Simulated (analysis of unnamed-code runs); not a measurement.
# Ti_Al in AlP: formation energy and charge states

Ti on an Al site (Ti_Al) in AlP (F4̄3m), in a supercell of 54 atoms. The total energies were computed with PBEsol in GPAW. Formation energies are given with chemical potentials of the pure elements. For Al that is the Al-rich limit. Other conditions shift all charge states alike, by an amount that depends on the compounds of Ti too. Each straight piece belongs to one charge state, whose charge is the slope; dots mark the transition levels.

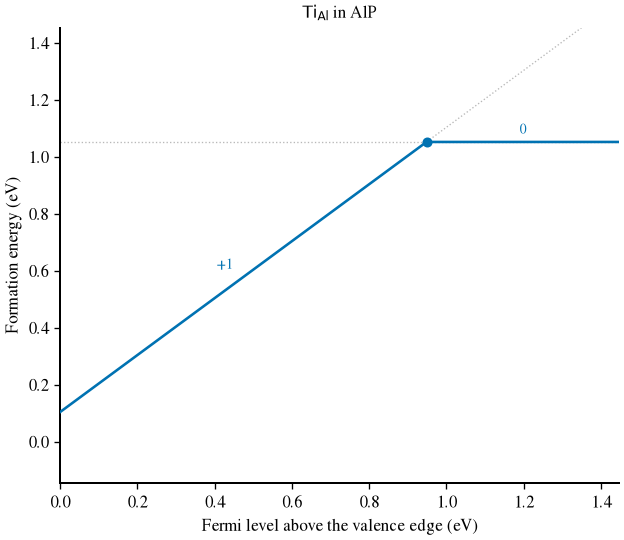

## Questions

1. Which charge state is the lowest with the Fermi level 1.2 eV above the valence edge, and what does the defect cost there?
2. Where is the level ε(+1/0)?
3. Does it act as a donor or an acceptor when the Fermi level is in the middle of the gap?

## Answers

1. 0, at 1.05 eV.
2. 0.95 eV above the valence edge, which is 0.50 eV below the conduction edge.
3. As a donor: it is positively charged.

Charge states from +1 to 0 were run. Charged states carry corrections for the periodic images and the potential's zero, of up to 0.19 eV. PBEsol gives a gap of 1.45 eV, probably less than the measured one, and it can misplace deep levels by several tenths of an eV. Ti is taken from the pure element. If one of its compounds is more stable under these conditions, the defect costs more, by the same amount in every charge state.

Measured cost of this study's runs, whether or not they are used above (PBEsol, TiAl26P27, 54 atoms), all on 8 MPI ranks of Arm Neoverse V2, shared host:

| program | run | charge | k-mesh | cutoff | wall time |
| --- | --- | --- | --- | --- | --- |
| Quantum ESPRESSO's pw.x and pp.x | relaxation of atoms and post-processing | +1 | – | 544.2 eV | 11 min |
| Quantum ESPRESSO's pw.x and pp.x | SCF and post-processing | +1 | 2×2×2 | 544.2 eV | 3.9 min |
